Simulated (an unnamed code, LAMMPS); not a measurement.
**Molecular dynamics of glassy 73SiO2-12SrO-7K2O-7P2O5 (mol %) (130 atoms)**

Aim: follow glassy 73SiO2-12SrO-7K2O-7P2O5 (mol %) (130 atoms) for a short time with forces from DFT, then look at structure and electrons in the last frame.

Calculated with the unnamed code; Kohn-Sham DFT, PBE, PAW (set soft_2), plane waves.

### 1. The starting structure

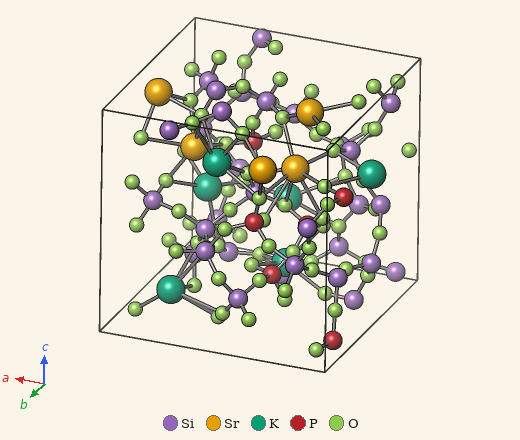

The cell as given, from a free direction (silicon purple, strontium orange, potassium teal, phosphorus red, oxygen green). Bonds to atoms that aren't drawn are left out. Some periodic images of atoms are drawn too.

The cell holds 130 atoms: 30 Si, 5 Sr, 6 K, 6 P and 83 O. Its edges and angles: a = 12.442 Å, b = 12.442 Å, c = 12.442 Å, α = 90.0°, β = 90.0°, γ = 90.0°. 130 atoms (30 Si, 5 Sr, 6 K, 6 P, 83 O) placed at random at 2.55 g/cm³, melted at 4000 K for 10 ps at fixed volume with the Morse and Coulomb pair potential with partial charges (Pedone, Malavasi, Menziani, Cormack and Segre, J. Phys. Chem. B 110, 11780 (2006)). Quenched from 4000 K to 300 K at 50 K/ps and fixed volume, held 10 ps at zero pressure, then minimised at fixed cell.

Limits known from the start: The quench rate of 50 K/ps is orders of magnitude faster than experiment, which tends to freeze in extra defects. The starting topology of bonds comes from the classical model, and needn't be the one that DFT or experiment would give. Only the Γ point is sampled, in a cell whose shortest periodic width is 12 Å.

### 2. How the cell was made

A classical potential makes the cell.

This step: classical MD, Morse and Coulomb pair potential with partial charges (Pedone, Malavasi, Menziani, Cormack and Segre, J. Phys. Chem. B 110, 11780 (2006)) (LAMMPS 22 Jul 2025 - Update 4).

Contents of in.lmp:

```
# melt-quench of Si30Sr5K6P6O83
units metal
atom_style charge
boundary p p p
region box block 0 12.5378 0 12.5378 0 12.5378
create_box 5 box
mass 1 28.0850   # Si
mass 2 87.6200   # Sr
mass 3 39.0983   # K
mass 4 30.9738   # P
mass 5 15.9990   # O
create_atoms 1 random 30 96798 NULL overlap 1.5 maxtry 2000
create_atoms 2 random 5 96805 NULL overlap 1.5 maxtry 2000
create_atoms 3 random 6 96812 NULL overlap 1.5 maxtry 2000
create_atoms 4 random 6 96819 NULL overlap 1.5 maxtry 2000
create_atoms 5 random 83 96826 NULL overlap 1.5 maxtry 2000
pair_style hybrid/overlay pedone 5.5 coul/long 8.0
pair_coeff * * coul/long
pair_coeff 1 5 pedone 0.340554 2.006700 2.100000 1   # Si-O
pair_coeff 2 5 pedone 0.019623 1.886000 3.328330 3   # Sr-O
pair_coeff 3 5 pedone 0.011612 2.062605 3.305308 5   # K-O
pair_coeff 4 5 pedone 0.831326 2.585833 1.800790 1   # P-O
pair_coeff 5 5 pedone 0.042395 1.379316 3.618701 22   # O-O
set type 1 charge 2.4
set type 2 charge 1.2
set type 3 charge 0.6
set type 4 charge 3
set type 5 charge -1.2
kspace_style pppm 1.0e-4
neigh_modify delay 0 every 1 check yes
thermo_style custom step time temp pe press density
thermo_modify norm yes
timestep 0.002
thermo 100
# [... 18 lines left out ...]
thermo 1666
fix md all npt temp 300 300 0.2 iso 0 0 2
run 5000 post no
unfix md
thermo 100
min_style cg
minimize 0 1e-3 2000 20000
write_dump all custom glass.dump id type xs ys zs modify sort id
```

Command:

```sh
lmp -in in.lmp -log none -nocite
```

Numbers of over 12 decimals in the logs are rounded to 6 here.

Output:

```text
LAMMPS (22 Jul 2025 - Update 4)
Created orthogonal box = (0 0 0) to (12.5378 12.5378 12.5378)
Created 30 atoms
Created 5 atoms
Created 6 atoms
Created 6 atoms
Created 83 atoms
PPPM initialization ...
  G vector (1/distance) = 0.38995364
  grid = 15 15 15
  estimated relative force accuracy = 4.166625e-05
   Step          Time           Temp          PotEng         Press         Density
         0   0              0             -3.8571548      517838.54      2.5520211
        99   0.198          0             -16.552657     -27009.35       2.5520211
Loop on 1 MPI rank(s) for 99 steps with 130 atoms
Minimization stats:
  Stopping criterion = energy tolerance
  Energy initial, next-to-last, final =
     -3.85715477462822  -16.5511621279997  -16.5526566842885
  Force two-norm initial, final = 362.39552 4.5748696
  Iterations, force evaluations = 99 134
   Step          Time           Temp          PotEng         Press         Density
         0   0              4000          -16.552657      9137.4138      2.5520211
       500   1              2020.8427     -16.410748     -11070.565      2.5520211
      1000   2              1899.6253     -16.439294     -9832.4188      2.5520211
Loop on 1 MPI rank(s) for 1000 steps with 130 atoms
[... 3 lines left out ...]
      2499   4.998          4090.4007     -16.040698      17648.431      2.5520211
      3332   6.664          3936.6901     -16.015577      9649.5809      2.5520211
      4165   8.33           3892.446      -16.114077      2916.4372      2.5520211
      4998   9.996          3900.9517     -16.049223      23040.059      2.5520211
      5831   11.662         4140.7562     -16.128704      44857.516      2.5520211
[... 1 line left out ...]
Loop on 1 MPI rank(s) for 5000 steps with 130 atoms
   Step          Time           Temp          PotEng         Press         Density
[... 12 lines left out ...]
Loop on 1 MPI rank(s) for 37000 steps with 130 atoms
   Step          Time           Temp          PotEng         Press         Density
[... 3 lines left out ...]
     46648   93.296         335.20749     -16.715627     -5374.1134      2.6039793
     48000   96             361.26424     -16.716728     -1682.0869      2.6114423
Loop on 1 MPI rank(s) for 5000 steps with 130 atoms
   Step          Time           Temp          PotEng         Press         Density
     48000   96             361.26424     -16.716729     -1682.5443      2.6114423
     48026   96.052         361.26424     -16.756555     -373.86891      2.6114423
Loop on 1 MPI rank(s) for 26 steps with 130 atoms
Minimization stats:
  Stopping criterion = linesearch alpha is zero
  Energy initial, next-to-last, final =
     -16.7167286659014  -16.7565545238405  -16.7565545238405
  Force two-norm initial, final = 16.187136 0.59603191
  Iterations, force evaluations = 26 85
```

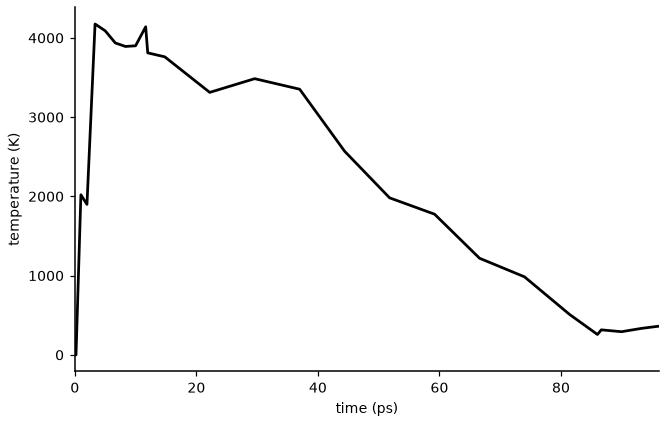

Temperature, plotted against time.

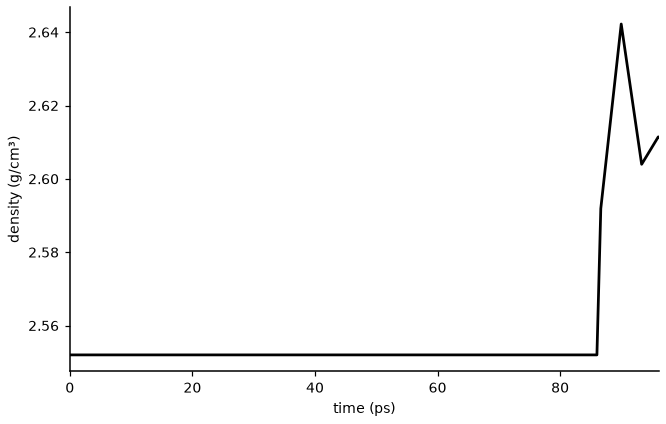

Density against time.

### 3. Single point at the start

The forces at the start show how far the geometry lies from a minimum of this functional.

Contents of input.yaml:

```yaml
crystal:
  lattice:
    - [12.44197, 0.0, 0.0]
    - [0.0, 12.44197, 0.0]
    - [0.0, 0.0, 12.44197]
  atoms:
    - { symbol: Si, position: [0.679, 0.64884, 0.37488] }
    - { symbol: Si, position: [0.72286, 0.28516, 0.11365] }
    - { symbol: Si, position: [0.04865, 0.19834, 0.8714] }
    - { symbol: Si, position: [0.74646, 0.10106, 0.75254] }
    - { symbol: Si, position: [0.70398, 0.99732, 0.96027] }
    - { symbol: Si, position: [0.58579, 0.87887, 0.38844] }
    - { symbol: Si, position: [0.30744, 0.09506, 0.58724] }
    - { symbol: Si, position: [0.66802, 0.58059, 0.9741] }
    - { symbol: Si, position: [0.81514, 0.29821, 0.87136] }
    - { symbol: Si, position: [0.78348, 0.50808, 0.18735] }
    - { symbol: Si, position: [0.05461, 0.27889, 0.44574] }
    - { symbol: Si, position: [0.08286, 0.03528, 0.03773] }
    - { symbol: Si, position: [0.51354, 0.40888, 0.88183] }
    - { symbol: Si, position: [0.19106, 0.87387, 0.39565] }
    - { symbol: Si, position: [0.07787, 0.68002, 0.27955] }
    - { symbol: Si, position: [0.85755, 0.07673, 0.1494] }
    - { symbol: Si, position: [0.90908, 0.65693, 0.46607] }
    - { symbol: Si, position: [0.52349, 0.18335, 0.00773] }
    - { symbol: Si, position: [0.55156, 0.80161, 0.99193] }
    - { symbol: Si, position: [0.77342, 0.04584, 0.37996] }
    - { symbol: Si, position: [0.43735, 0.87868, 0.20165] }
    - { symbol: Si, position: [0.13068, 0.37083, 0.04197] }
    - { symbol: Si, position: [0.10253, 0.95677, 0.61366] }
    - { symbol: Si, position: [0.02819, 0.43926, 0.25333] }
    - { symbol: Si, position: [0.18509, 0.29164, 0.67132] }
    - { symbol: Si, position: [0.50846, 0.5281, 0.52318] }
    - { symbol: Si, position: [0.51199, 0.10244, 0.6994] }
    - { symbol: Si, position: [0.21781, 0.11289, 0.34772] }
    - { symbol: Si, position: [0.91484, 0.11239, 0.56308] }
    - { symbol: Si, position: [0.31537, 0.08682, 0.1304] }
    - { symbol: Sr, position: [0.77737, 0.53917, 0.68266] }
    - { symbol: Sr, position: [0.9231, 0.57905, 0.91846] }
    [... 92 atom lines left out ...]
    - { symbol: O, position: [0.0569, 0.85697, 0.68685] }
    - { symbol: O, position: [0.60185, 0.23867, 0.10581] }
    - { symbol: O, position: [0.09372, 0.55305, 0.26345] }
    - { symbol: O, position: [0.22102, 0.00717, 0.63956] }
    - { symbol: O, position: [0.14213, 0.68162, 0.67944] }
    - { symbol: O, position: [0.54504, 0.40349, 0.56735] }
kpoints:
  mp_grid: { grid: [1, 1, 1] }
hamiltonian:
  xc: pbe
scf:
  occupations: { method: fermi_dirac, width: 0.025 }
output:
  forces: true
```

Command:

```sh
dft run input.yaml --threads 4 --pin off --max-ram 8192MiB --backend cpu --events-out ev --progress --plain --runs-dir out
```

Output:

```text
Engine: dft, aarch64-unknown-linux-gnu
Pseudopotentials: kind: paw
Pseudopotential: Si, paw, valence charge 4, recommended cutoff 420 eV (normal), Si.paw
Pseudopotential: Sr, paw, valence charge 10, recommended cutoff 420 eV (normal), Sr.paw
Pseudopotential: K, paw, valence charge 9, recommended cutoff 420 eV (normal), K.paw
Pseudopotential: P, paw, valence charge 5, recommended cutoff 420 eV (normal), P.paw
Pseudopotential: O, paw, valence charge 6, recommended cutoff 420 eV (normal), O.paw
[... 5 lines on functional and potentials left out ...]
Crystal: 130 atoms, lattice volume = 1926.050 Å³
Basis set: ecut = 420 eV, 37561 PW (Γ), exchange–correlation on 180×180×180 points (8 copies of the dense FFT grid, shifted against one another)
Bands: 506, of which v1, the nominal top of the filled ones, is band 376 counted from 1 (375 counted from 0)
Symmetry: 1 space group operations
Space group: P1 (ITA 1), of the structure as read, at distance tolerance 1.2e-4 Å
k-points: 1
[... 11 lines on functional and potentials left out ...]
Initial density: superposition of atomic densities (neutral atoms: chi_scale 0, normalization atom), corrected by the library's trained network
Initial wavefunctions: pseudopotential atomic-orbital guess
Functional: x = pbe(κ = 0.804, μ = 0.219515), c = pbe(β = 0.066725)
SCF iter   1: F=—  HF=-97778.927210 eV  |F-HF|=—  |Δ(HF+E_count)|=         —  Δρ=2.39e-3  dr2=1.61e-1  ethr=1.77e-3  ⟨swp⟩=8.0  Hψ=2832  notcnv=0  defer=111
preconditioner: auto → Resta (q_TF=auto, 2.332 Å⁻¹)  ε∞=3.0  [insulator: Δε(μ)=3.069 eV  Ē_g=16.003 eV  σ=0.025 eV  W_gap=1.00  n_scr=436 (ndim 8)  ℏωp=22.9 eV  f_vac=0.172  D(μ)=0.00/eV (n_scr^D=0)  ε∞_Penn≈3.0]
SCF iter   2: F=—  HF=-97778.905037 eV  |F-HF|=—  |Δ(HF+E_count)|=   2.22e-2  Δρ=1.20e-3  dr2=3.54e-2  ethr=2.14e-5  ⟨swp⟩=3.0  Hψ=918  notcnv=0  defer=125
SCF iter   3: F=—  HF=-97778.905082 eV  |F-HF|=—  |Δ(HF+E_count)|=   4.57e-5  Δρ=5.24e-4  dr2=1.02e-2  ethr=4.70e-6  ⟨swp⟩=3.0  Hψ=683  notcnv=0  defer=55
automatic band count: iteration 3 solves 436 bands in place of 506: the levels show a gap, and the empty bands left out lie too high to hold charge; the band table lists the bands solved (type scf.n_extra_bands for more)
SCF iter   4: F=—  HF=-97778.903813 eV  |F-HF|=—  |Δ(HF+E_count)|=   1.27e-3  Δρ=2.12e-4  dr2=1.06e-3  ethr=1.36e-6  ⟨swp⟩=3.0  Hψ=707  notcnv=0  defer=55
SCF iter   5: F=—  HF=-97778.903792 eV  |F-HF|=—  |Δ(HF+E_count)|=   2.17e-5  Δρ=1.19e-4  dr2=2.49e-4  ethr=1.41e-7  ⟨swp⟩=3.0  Hψ=721  notcnv=0  defer=55
SCF iter   6: F=—  HF=-97778.903759 eV  |F-HF|=—  |Δ(HF+E_count)|=   3.25e-5  Δρ=3.33e-5  dr2=1.94e-5  ethr=3.31e-8  ⟨swp⟩=3.0  Hψ=745  notcnv=0  defer=55
SCF iter   7: F=—  HF=-97778.908385 eV  |F-HF|=—  |Δ(HF+E_count)|=   4.63e-3  Δρ=1.61e-5  dr2=4.40e-6  ethr=2.58e-9  ⟨swp⟩=3.0  Hψ=847  notcnv=0  defer=55
SCF iter   8: F=—  HF=-97778.908386 eV  |F-HF|=—  |Δ(HF+E_count)|=   9.88e-7  Δρ=6.16e-6  dr2=6.69e-7  ethr=5.85e-10  ⟨swp⟩=3.0  Hψ=743  notcnv=0  defer=55
SCF iter   9: F=-97778.908386 eV  HF=-97778.908386 eV  |F-HF|=2.70e-8  |Δ(HF+E_count)|=   2.59e-7  Δρ=1.81e-6  dr2=6.88e-8  ethr=1.33e-11  ⟨swp⟩=4.0  Hψ=1717  notcnv=0
SCF 1 converged in 9 iterations: F = -97778.908386 eV  dr2 = 6.88e-8
  greatest PAW one-centre occupation: 0.988 electrons in one spin orbital (limit 2), on the K atom at site 40 (counted from 0), in its partial waves of l = 0
SCF converged after 9 iterations
Free energy (F): -97778.908386 eV
Harris-Foulkes:  -97778.908386 eV  (|F-HF|=2.70e-8)
Internal energy: -97778.908386 eV  (E = F + TS)
E sigma→0 (E₀):  -97778.908386 eV
Fermi energy:    5.780077 eV
--- Per-component energies (eV) ---
  E_band       = -4080.148398
  E_kinetic    = 19411.163850
  E_local      = -53637.883870  (includes V_loc(G=0)·N_el)
  E_nonlocal   = 5985.153051
  E_hartree    = 19602.271286
  E_xc         = -9904.260087
  E_vxc        = -11484.732118  (∫ρ·V_xc dr)
  E_paw        = -50168.180329  (= ΣΔE_a)
  E_vpaw       = -3558.605048  (= ΣTr[D̂ρ^β])
  E_aug_tail   = 0.212806  (compensation charges beyond the density's cutoff)
  E_ewald      = -29067.385093
  E_smearing   = -0.000000  (= −TS)
  E_closure    = 0.000000  (closes the sum)
  Σ components = -97778.908386   (vs F -97778.908386, Δ=0.00e0)
--- Forces (eV/Å), atoms counted from 1 ---
  atom   1  Si     0.46551355     0.56939337     1.67876821
  atom   2  Si     0.85969479    -1.04380333    -2.62604414
  atom   3  Si    -0.03005352     1.66813591     1.05494349
  atom   4  Si    -1.59449223     1.53940530     1.00299803
  atom   5  Si    -0.99479281     2.15916609     0.51364529
  atom   6  Si    -1.54003946    -1.55163744    -0.54251012
  atom   7  Si    -1.47624433     0.36490651    -0.05644723
  atom   8  Si    -0.54513363    -0.45096420    -0.38464135
  atom   9  Si     0.20445866    -1.86674661     0.51518844
  atom  10  Si     0.67578039    -0.55307117    -0.35293874
  atom  11  Si     1.49709273    -1.56378506     0.89587853
  atom  12  Si    -1.13785271    -0.60537016    -0.39613353
  atom  13  Si     1.04413594    -0.53191937    -0.41414726
  atom  14  Si     1.02833898     0.48195955     1.66014277
[...]
atom 129  O      1.17768318    -0.61503670     0.15188768
  atom 130  O     -1.40658486    -0.25352223    -1.75289832
  max |Σ_I F_I| component: 4.51e-5 eV/Å
```

It took 32 s on 4 threads of Arm Neoverse V1, shared host; peak memory 2.8 GiB.

The run gave:

```
free energy            : -97778.9084 eV
free energy per atom   : -752.1454 eV/atom
SCF cycles             : 9
r.m.s. force component : 0.9905 eV/Å
longest force          : 3.928 eV/Å
Fermi energy           : 5.78 eV
```

The r.m.s. force component of 0.99 eV/Å sets the starting point.

Length of the force by element:

```
element  coordination  atoms  mean length of the force (eV/Å)  spread  least   most
      K           all      6                            0.410   0.206  0.195  0.757
      O           all     83                             1.50   0.693  0.276   3.36
      P           all      6                             2.43   0.959  0.813   3.93
     Si           all     30                             1.72   0.648  0.559   2.95
     Sr           all      5                             1.48   0.513   1.08   2.34
```

[end of part 1 of 3]

[Logs are printed without paths, hosts, clocks, repeated set-up lines and the standing remarks that a program may print on its own settings, such as how far it seeks lower states.]

[Hosts, paths, dates, database ids (printed as entryN), source tags and the programs' standing remarks are cut or masked in the printed files.]
